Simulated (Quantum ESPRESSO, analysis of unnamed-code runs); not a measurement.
# AlClO (Pmmn):H_i (+1), modes by finite differences (Quantum ESPRESSO)

Aim: the highest vibrational modes at H_i in AlClO (Pmmn), charge +1, from forces under small displacements. Model: a cell of 48 host atoms with 1 H put in.

Method: Quantum ESPRESSO plane-wave DFT, LDA, GBRV 1.5 LDA potentials; relaxation and finite-displacement force constants of a defect supercell, in Quantum ESPRESSO 7.5.

## Step 1: Set-up

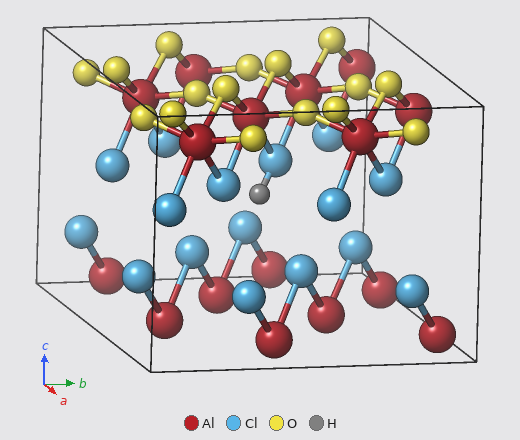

Start, viewed slightly off an axis; aluminium red, chlorine blue, oxygen yellow, hydrogen grey.

The cell holds 49 atoms: 16 Al, 16 Cl, 16 O and 1 H. Its edges and angles: a = 9.529 Å, b = 9.529 Å, c = 7.615 Å, α = 90.0°, β = 90.0°, γ = 81.6°. It derives from AlClO. Nearest the centre at fractional (0.571, 0.429, 0.566): H49 at 0.03 Å, Cl41 at 1.20 Å, Cl30 at 2.38 Å, Al25 at 2.59 Å, Cl44 at 2.64 Å, Cl31 at 2.65 Å, O33 at 3.47 Å, Al14 at 3.48 Å. The cell carries charge +1.

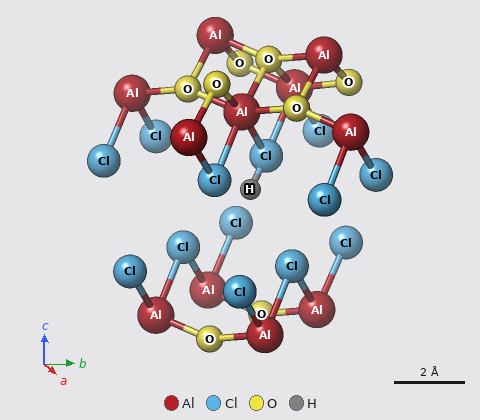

The atoms within 5 Å of the centre.

The host's cell was relaxed beforehand at this level; the supercell's shortest repeat is 7.6 Å, and it is sampled at the zone centre.

## Step 2: Relaxation

Harmonic modes want a structure without forces; the start is slightly displaced and has no symmetry.

pw.in reads:

```
&CONTROL
  calculation = 'relax'
  prefix = 'pwscf'
  outdir = './tmp'
  pseudo_dir = './pseudo'
  tprnfor = .true.
  disk_io = 'low'
  nstep = 90
  forc_conv_thr = 0.00047
  etot_conv_thr = 0.0001
/
&SYSTEM
  ibrav = 0
  nat = 49
  ntyp = 4
  ecutwfc = 45
  ecutrho = 360
  nbnd = 136
  occupations = 'smearing'
  smearing = 'fd'
  degauss = 0.00073499
  tot_charge = 1
  nosym = .true.
/
&ELECTRONS
  conv_thr = 5d-08
  electron_maxstep = 100
  mixing_beta = 0.5
/
&IONS
  ion_dynamics = 'bfgs'
/
ATOMIC_SPECIES
Al    26.9815 al_lda_v1.uspp.F.UPF
Cl    35.4500 cl_lda_v1.4.uspp.F.UPF
O     15.9990 o_lda_v1.2.uspp.F.UPF
H      1.0080 h_lda_v1.4.uspp.F.UPF
CELL_PARAMETERS angstrom
   6.2287027364    7.2114237600    0.0000000000
  -6.2287027364    7.2114237600    0.0000000000
   0.0000000000    0.0000000000    7.6146369613
ATOMIC_POSITIONS crystal
Al     0.1253121815    0.3753092191    0.8919205275
Al     0.3734547705    0.1255994992    0.8905071140
Al     0.1264662651    0.1263214269    0.1065698581
Al     0.3747623281    0.3762565596    0.1082424793
Cl    -0.0008407725   -0.0010946318    0.6738282261
Cl     0.2494392113    0.2477647779    0.6729843961
Cl    -0.0036304087    0.2509481275    0.3224861349
Cl     0.2483987607   -0.0010350914    0.3266485120
O     -0.0000056668    0.2496168443    0.9444796144
O      0.2493009165    0.0005982000    0.9496605614
O     -0.0023393125    0.0013455698    0.0486350696
O      0.2501294287    0.2520772755    0.0489718901
Al     0.1258806206    0.8759589396    0.8913109201
Al     0.3749803839    0.6252493852    0.8925861921
Al     0.1236040936    0.6265542806    0.1102161842
Al     0.3740308506    0.8777566938    0.1077745653
Cl     0.0013080698    0.5028528628    0.6753874171
Cl     0.2486334307    0.7515215655    0.6750218643
Cl     0.0004829248    0.7509375511    0.3259831192
Cl     0.2522995221    0.5006926525    0.3247831704
O     -0.0002372477    0.7492735526    0.9496880599
O      0.2479680122    0.5008270213    0.9490508705
O      0.0022732542    0.5001088455    0.0479554403
O      0.2497159590    0.7516296216    0.0466377964
Al     0.6243411157    0.3754565242    0.8949367307
Al     0.8754898060    0.1238295793    0.8917344949
Al     0.6262832347    0.1268857568    0.1066962888
Al     0.8750010360    0.3757323609    0.1073015465
Cl     0.4986038012   -0.0009210977    0.6738631530
Cl     0.7506786747    0.2517469097    0.6751723618
Cl     0.5006660559    0.2507241987    0.3254446452
Cl     0.7512612529   -0.0012724842    0.3272633503
O      0.4988061845    0.2519149215    0.9461117781
O      0.7472325932    0.0021340848    0.9476645964
O      0.5025321205    0.0021370476    0.0489242414
O      0.7494623311    0.2509649159    0.0515338270
Al     0.6245734180    0.8749982401    0.8938443240
Al     0.8745509824    0.6232989377    0.8923045705
Al     0.6239458076    0.6238608295    0.1080513055
Al     0.8749778974    0.8770440335    0.1079191393
Cl     0.4994928549    0.4992777865    0.6736522007
Cl     0.7464178251    0.7512288099    0.6746006036
Cl     0.4983174728    0.7534435009    0.3226745324
Cl     0.7500318602    0.4982094780    0.3276486780
O      0.4985593450    0.7482439875    0.9518980412
O      0.7516675258    0.4981955978    0.9488977701
O      0.4987933292    0.4991783218    0.0527267404
O      0.7492930633    0.7506004590    0.0489999380
H      0.5687752882    0.4285670012    0.5685192887
K_POINTS gamma
```

On the command line:

```bash
> OMP_NUM_THREADS=1 mpirun -n 4 pw.x -in pw.in > pw.out
```

What it wrote:

```text
[shortened: banners, details of potentials and solvers, and blank lines are left out]
     gamma-point specific algorithms are used
     bravais-lattice index     =            0
     lattice parameter (alat)  =      18.0072  a.u.
     unit-cell volume          =    4616.3042 (a.u.)^3
     number of atoms/cell      =           49
     number of atomic types    =            4
     number of electrons       =       256.00
     number of Kohn-Sham states=          136
     kinetic-energy cutoff     =      45.0000  Ry
     charge density cutoff     =     360.0000  Ry
     scf convergence threshold =      5.0E-08
     mixing beta               =       0.5000
     number of iterations used =            8  plain     mixing
     energy convergence thresh.=      1.0E-04
     force convergence thresh. =      4.7E-04
     Exchange-correlation=  SLA  PZ   NOGX NOGC
                           (   1   1   0   0   0   0   0)
     nstep                     =           90
     crystal axes: (cart. coord. in units of alat)
               a(1) = (   0.653659   0.756789   0.000000 )
               a(2) = (  -0.653659   0.756789   0.000000 )
               a(3) = (   0.000000   0.000000   0.799103 )
     PseudoPot. # 1 for Al read from file:
     al_lda_v1.uspp.F.UPF
     Pseudo is Ultrasoft + core correction, Zval =  3.0
[...]
PseudoPot. # 2 for Cl read from file:
     cl_lda_v1.4.uspp.F.UPF
     Pseudo is Ultrasoft + core correction, Zval =  7.0
[...]
PseudoPot. # 3 for O  read from file:
     o_lda_v1.2.uspp.F.UPF
     Pseudo is Ultrasoft + core correction, Zval =  6.0
[...]
PseudoPot. # 4 for H  read from file:
     h_lda_v1.4.uspp.F.UPF
     Pseudo is Ultrasoft, Zval =  1.0
     atomic species   valence    mass     pseudopotential
     Al                3.00    26.98150     Al( 1.00)
     Cl                7.00    35.45000     Cl( 1.00)
     O                 6.00    15.99900     O ( 1.00)
     H                 1.00     1.00800     H ( 1.00)
     No symmetry found
     site n.     atom                  positions (alat units)
         1        Al     tau(   1) = (  -0.1634129   0.3788648   0.7127368  )
         2        Al     tau(   2) = (   0.1620129   0.3776788   0.7116073  )
         3        Al     tau(   3) = (   0.0000947   0.1913069   0.0851603  )
         4        Al     tau(   4) = (  -0.0009767   0.5683628   0.0864969  )
[...]
number of k points=     1  Fermi-Dirac smearing, width (Ry)=  0.0007
                       cart. coord. in units 2pi/alat
        k(    1) = (   0.0000000   0.0000000   0.0000000), wk =   2.0000000
     Dense  grid:   266328 G-vectors     FFT dimensions: ( 120, 120,  90)
     Smooth grid:    94155 G-vectors     FFT dimensions: (  80,  80,  64)
     starting charge     256.9648, renormalised to     256.0000
     Self-consistent Calculation
     iteration #  1     ecut=    45.00 Ry     beta= 0.50
     total energy              =   -1160.49506755 Ry
     estimated scf accuracy    <       8.25481373 Ry
     iteration #  2     ecut=    45.00 Ry     beta= 0.50
     total energy              =   -1162.96987948 Ry
     estimated scf accuracy    <       1.61234554 Ry
     iteration #  3     ecut=    45.00 Ry     beta= 0.50
     total energy              =   -1163.17559254 Ry
     estimated scf accuracy    <       0.08634946 Ry
[...]
[... 328 further cycles ...]
[...]
estimated scf accuracy    <       0.00000011 Ry
     iteration #  4     ecut=    45.00 Ry     beta= 0.50
     total energy              =   -1163.31198165 Ry
     estimated scf accuracy    <       0.00000001 Ry
     iteration #  5     ecut=    45.00 Ry     beta= 0.50
     total energy              =   -1163.31198165 Ry
     estimated scf accuracy    <          8.6E-10 Ry
     iteration #  6     ecut=    45.00 Ry     beta= 0.50
     End of self-consistent calculation
          k = 0.0000 0.0000 0.0000 ( 11786 PWs)   bands (ev):
   -14.9549 -14.2082 -14.2029 -14.0935 -14.0888 -13.5751 -13.5343 -13.3819
   -13.3171 -13.1113 -13.0908 -12.6469 -12.6049 -12.5604 -12.5474 -11.9962
   -11.1393  -9.8266  -9.6168  -9.5717  -9.4822  -9.3911  -9.3678  -9.2889
    -9.2413  -9.2253  -9.2058  -9.1809  -9.0117  -8.9298  -8.7422  -8.7339
[...]
the Fermi energy is     4.7736 ev
!    total energy              =   -1163.31198165 Ry
     estimated scf accuracy    <          8.1E-11 Ry
     smearing contrib. (-TS)   =       0.00000000 Ry
     internal energy E=F+TS    =   -1163.31198165 Ry
     The total energy is F=E-TS. E is the sum of the following terms:
     one-electron contribution =    -432.23802153 Ry
     hartree contribution      =     356.55732038 Ry
     xc contribution           =    -337.98012243 Ry
     ewald contribution        =    -749.65115806 Ry
     convergence has been achieved in   6 iterations
     Forces acting on atoms (cartesian axes, Ry/au):
     atom    1 type  1   force =    -0.00023134    0.00014140    0.00002886
     atom    2 type  1   force =     0.00015342    0.00016094   -0.00000354
     atom    3 type  1   force =    -0.00027616   -0.00045804   -0.00012374
     atom    4 type  1   force =    -0.00034273   -0.00023333   -0.00010998
[...]
Total force =     0.002450     Total SCF correction =     0.000014
     Energy error            =      1.3E-05 Ry
     Gradient error          =      7.2E-04 Ry/Bohr
     number of scf cycles    =  51
     number of bfgs steps    =  49
     energy             old  =   -1163.3119683884 Ry
     energy             new  =   -1163.3119816469 Ry
     CASE: energy            _new < energy            _old
     new trust radius        =       0.0063108228 bohr
     new conv_thr            =       0.0000000005 Ry
ATOMIC_POSITIONS (crystal)
Al               0.1244374068        0.3766169502        0.8914152377
Al               0.3759399090        0.1254130750        0.8934616371
Al               0.1263672201        0.1264577687        0.1105496363
Al               0.3733618031        0.3773266704        0.1038274575
[...]
Self-consistent Calculation
     iteration #  1     ecut=    45.00 Ry     beta= 0.50
     total energy              =   -1163.31199125 Ry
     estimated scf accuracy    <       0.00000443 Ry
     iteration #  2     ecut=    45.00 Ry     beta= 0.50
     total energy              =   -1163.31199169 Ry
     estimated scf accuracy    <       0.00000055 Ry
     iteration #  3     ecut=    45.00 Ry     beta= 0.50
     total energy              =   -1163.31199174 Ry
     estimated scf accuracy    <       0.00000009 Ry
     iteration #  4     ecut=    45.00 Ry     beta= 0.50
     total energy              =   -1163.31199175 Ry
     estimated scf accuracy    <          8.5E-09 Ry
     iteration #  5     ecut=    45.00 Ry     beta= 0.50
     total energy              =   -1163.31199175 Ry
     estimated scf accuracy    <          7.8E-10 Ry
     iteration #  6     ecut=    45.00 Ry     beta= 0.50
     End of self-consistent calculation
          k = 0.0000 0.0000 0.0000 ( 11786 PWs)   bands (ev):
   -14.9553 -14.2085 -14.2036 -14.0937 -14.0895 -13.5755 -13.5348 -13.3823
   -13.3176 -13.1118 -13.0914 -12.6477 -12.6048 -12.5617 -12.5474 -11.9967
   -11.1400  -9.8268  -9.6164  -9.5712  -9.4812  -9.3911  -9.3681  -9.2889
    -9.2411  -9.2252  -9.2058  -9.1806  -9.0089  -8.9298  -8.7421  -8.7337
[...]
the Fermi energy is     4.7735 ev
!    total energy              =   -1163.31199175 Ry
     estimated scf accuracy    <          7.1E-11 Ry
     smearing contrib. (-TS)   =       0.00000000 Ry
     internal energy E=F+TS    =   -1163.31199175 Ry
     The total energy is F=E-TS. E is the sum of the following terms:
     one-electron contribution =    -432.22487412 Ry
     hartree contribution      =     356.54955690 Ry
     xc contribution           =    -337.97987953 Ry
     ewald contribution        =    -749.65679500 Ry
     convergence has been achieved in   6 iterations
     Forces acting on atoms (cartesian axes, Ry/au):
     atom    1 type  1   force =    -0.00011686    0.00021097   -0.00003513
     atom    2 type  1   force =     0.00015679    0.00022770   -0.00002351
     atom    3 type  1   force =    -0.00016698   -0.00036307   -0.00012377
     atom    4 type  1   force =    -0.00031144   -0.00013587   -0.00013299
[...]
Total force =     0.002024     Total SCF correction =     0.000014
     Energy error            =      1.0E-05 Ry
     Gradient error          =      3.8E-04 Ry/Bohr
     bfgs converged in  52 scf cycles and  50 bfgs steps
     (criteria: energy <  1.0E-04 Ry, force <  4.7E-04 Ry/Bohr)
     End of BFGS Geometry Optimization
     Final energy             =   -1163.3119917530 Ry
Begin final coordinates
ATOMIC_POSITIONS (crystal)
Al               0.1244374068        0.3766169502        0.8914152377
Al               0.3759399090        0.1254130750        0.8934616371
Al               0.1263672201        0.1264577687        0.1105496363
Al               0.3733618031        0.3773266704        0.1038274575
[...]
End final coordinates
   JOB DONE.
```

It took 14 min on 4 MPI ranks of Arm Neoverse V2, shared host; peak memory 1.5 GiB; 54 min of CPU time.

Relaxation path (22 of 52):

```csv
step,energy less that of the first step (eV)
0,0.0000
2,-1.0281
5,-1.3183
7,-1.3847
10,-1.4220
12,-1.4367
15,-1.4524
17,-1.4600
19,-1.4667
22,-1.4788
24,-1.4966
27,-1.5574
29,-1.5650
32,-1.6263
34,-1.6400
36,-1.6480
39,-1.6554
41,-1.6575
44,-1.6591
46,-1.6597
49,-1.6603
51,-1.6606
```

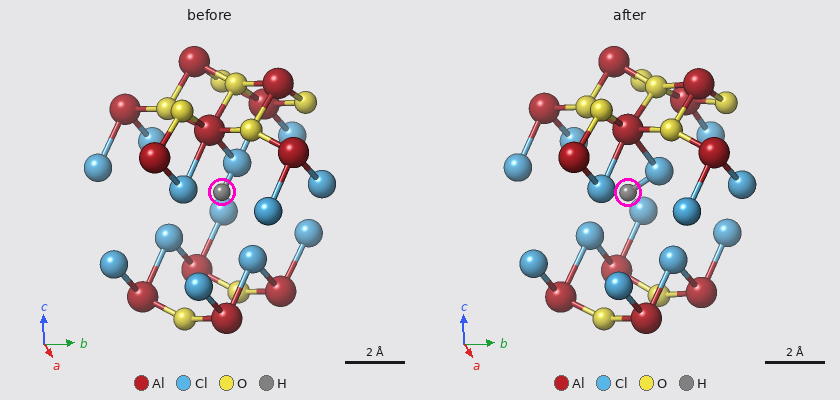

Before and after: the atoms that start within 5 Å of the centre. H49, which moves most, is ringed if it is among them.

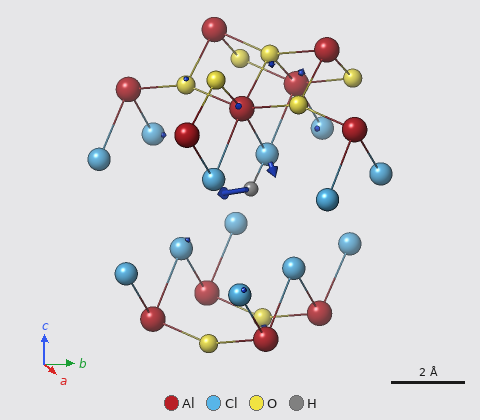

Displacements in the relaxation near the centre, exaggerated; the longest in the cell stands for 0.87 Å.

The atoms that moved most (Å):

```csv
atom,dx,dy,dz,length
H49,-0.273,-0.779,-0.283,0.872
Cl41,0.102,0.180,-0.243,0.319
Al14,-0.102,0.003,0.105,0.147
O47,-0.008,0.025,-0.124,0.127
Al25,0.088,0.017,0.043,0.100
Cl6,-0.009,0.096,0.004,0.097
Cl31,-0.058,0.026,0.062,0.088
Cl18,0.079,0.000,0.015,0.081
```

From the first step to the last the energy fell by 1.661 eV, and the largest move was 0.87 Å (H49).

## Step 3: Displaced atoms

Forces at +u and −u give one row of force constants by a central difference; the threshold is tighter, since small differences of forces are read.

5 atoms, the light atom and those nearest to it (Cl20, Cl30, Cl31, Cl41 and H49) are moved by ±0.015 Å along x, y and z, one at a time: 30 runs. The first:

pw.in reads:

```
&CONTROL
  calculation = 'scf'
  prefix = 'pwscf'
  outdir = './tmp'
  pseudo_dir = './pseudo'
  tprnfor = .true.
  disk_io = 'low'
/
&SYSTEM
  ibrav = 0
  nat = 49
  ntyp = 4
  ecutwfc = 45
  ecutrho = 360
  nbnd = 136
  occupations = 'smearing'
  smearing = 'fd'
  degauss = 0.00073499
  tot_charge = 1
  nosym = .true.
/
&ELECTRONS
  conv_thr = 1d-09
  electron_maxstep = 100
  mixing_beta = 0.5
  startingpot = 'file'
  startingwfc = 'file'
/
ATOMIC_SPECIES
Al    26.9815 al_lda_v1.uspp.F.UPF
Cl    35.4500 cl_lda_v1.4.uspp.F.UPF
O     15.9990 o_lda_v1.2.uspp.F.UPF
H      1.0080 h_lda_v1.4.uspp.F.UPF
CELL_PARAMETERS angstrom
   6.2287027364    7.2114237600    0.0000000000
  -6.2287027364    7.2114237600    0.0000000000
   0.0000000000    0.0000000000    7.6146369613
ATOMIC_POSITIONS crystal
Al     0.1244374068    0.3766169502    0.8914152377
Al     0.3759399090    0.1254130750    0.8934616371
[... 22 atom lines left out ...]
Al     0.6325707188    0.3695251647    0.9006486278
[... 4 atom lines left out ...]
Cl     0.7500283217    0.2472921658    0.6767781098
Cl     0.4978232187    0.2571139377    0.3336102292
[... 9 atom lines left out ...]
Cl     0.5201820815    0.5035403795    0.6417292252
[... 2 atom lines left out ...]
Cl     0.7499378613    0.5012334866    0.3237083604
[... 4 atom lines left out ...]
H      0.4928445628    0.3965157237    0.5313941632
K_POINTS gamma
```

What it wrote:

```text
[shortened: banners, details of potentials and solvers, and blank lines are left out]
[banner, memory and clock lines left out]
     gamma-point specific algorithms are used
     bravais-lattice index     =            0
     lattice parameter (alat)  =      18.0072  a.u.
     unit-cell volume          =    4616.3042 (a.u.)^3
     number of atoms/cell      =           49
     number of atomic types    =            4
     number of electrons       =       256.00
     number of Kohn-Sham states=          136
     kinetic-energy cutoff     =      45.0000  Ry
     charge density cutoff     =     360.0000  Ry
     scf convergence threshold =      1.0E-09
     mixing beta               =       0.5000
     number of iterations used =            8  plain     mixing
     Exchange-correlation=  SLA  PZ   NOGX NOGC
                           (   1   1   0   0   0   0   0)
     crystal axes: (cart. coord. in units of alat)
               a(1) = (   0.653659   0.756789   0.000000 )
[...]
The initial density is read from file :
     ./tmp/pwscf.save/charge-density
     Self-consistent Calculation
     iteration #  1     ecut=    45.00 Ry     beta= 0.50
     total energy              =   -1163.30706821 Ry
     estimated scf accuracy    <       0.01727709 Ry
     iteration #  2     ecut=    45.00 Ry     beta= 0.50
[...]
total energy              =   -1163.31191739 Ry
     estimated scf accuracy    <          3.6E-09 Ry
     iteration #  9     ecut=    45.00 Ry     beta= 0.50
[...]
k = 0.0000 0.0000 0.0000 ( 11786 PWs)   bands (ev):
   -14.9551 -14.2076 -14.2044 -14.0939 -14.0893 -13.5759 -13.5349 -13.3825
[...]
the Fermi energy is     4.7741 ev
!    total energy              =   -1163.31191745 Ry
     estimated scf accuracy    <          2.4E-10 Ry
[...]
convergence has been achieved in   9 iterations
     Forces acting on atoms (cartesian axes, Ry/au):
     atom    1 type  1   force =     0.00013091    0.00019552   -0.00005181
[...]
Total force =     0.006252     Total SCF correction =     0.000047
```

Wall time 20 s (4 MPI ranks); peak memory 1.1 GiB.

Force on H49 when it is itself moved (eV/Å):

```csv
move,Fx,Fy,Fz
−x,0.0458,-0.0618,-0.0380
+x,-0.0307,0.0451,0.0271
−y,-0.0427,0.1176,0.0804
+y,0.0643,-0.1388,-0.0986
−z,-0.0224,0.0782,0.0744
+z,0.0427,-0.1007,-0.0872
```

The 30 runs took 9.6 min together.

## Step 4: The modes

The force constants among the moved atoms are symmetrised, corrected on the diagonal by the sum over all atoms, weighted by the masses and diagonalised.

Frequencies (cm⁻¹): 89, 117, 128, 134, 158, 182, 201, 225, 275, 278, 287, 291, 389, 624, 2015.

The highest, neighbours within 1.3 cm⁻¹ together:

```csv
mode (cm⁻¹),modes,mostly on,share
2015,1,H49,0.97
624,1,H49,0.98
389,1,H49,0.85
291,1,Cl30,0.97
287,1,Cl20,0.81
278,1,2 Cl atoms,0.98
275,1,Cl30,0.82
225,1,3 Cl atoms,0.96
```

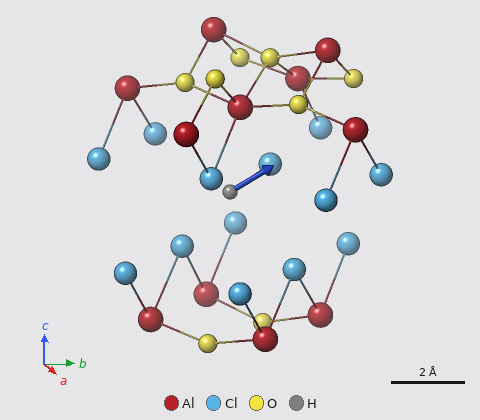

Displacements in the mode at 2015 cm⁻¹; arrows are exaggerated.

With one mass changed (modes that lie mostly on that atom and can be followed):

```csv
atom,new mass (u),mode (cm⁻¹),with the new mass (cm⁻¹),old over new
H49,2.014,2015,1448,1.391
H49,2.014,624,446,1.399
H49,2.014,389,302,1.287
```

## Step 5: What came out

| Item | Value |
| --- | --- |
| atoms displaced | 5 |
| highest modes | 2015, 624, 389, 291 cm⁻¹ |
| highest mode lies on | H49, share 0.97 |

In words: The highest mode lies at 2015 cm⁻¹, with a share of 0.97 on H49. In the relaxed cell the nearest neighbours of H49 are Cl41 at 1.38 Å, Cl31 at 2.00 Å and Cl20 at 2.85 Å. A mass of 2.01 u on H49 moves the 2015 cm⁻¹ mode to 1448 cm⁻¹, a ratio of 1.391 against 1.414 for the atom alone on a fixed wall. The host's spectrum isn't part of this session; modes inside it are discrete here only because the other atoms are held. The runs told in this session's steps took 23 min of wall time together, on 4 MPI ranks. Limits: harmonic modes at zero temperature, one cell at the zone centre, and LDA's own bond lengths, which move frequencies by a few per cent; hydrogen in a bridge or a short hydrogen bond is strongly anharmonic, and modes on the outer displaced atoms depend on the cut.

[Logs are printed without paths, hosts, clocks, repeated set-up lines and the standing remarks that a program may print on its own settings, such as how far it seeks lower states.]

[Hosts, paths, dates, database ids (printed as entryN), source tags and the programs' standing remarks are cut or masked in the printed files.]
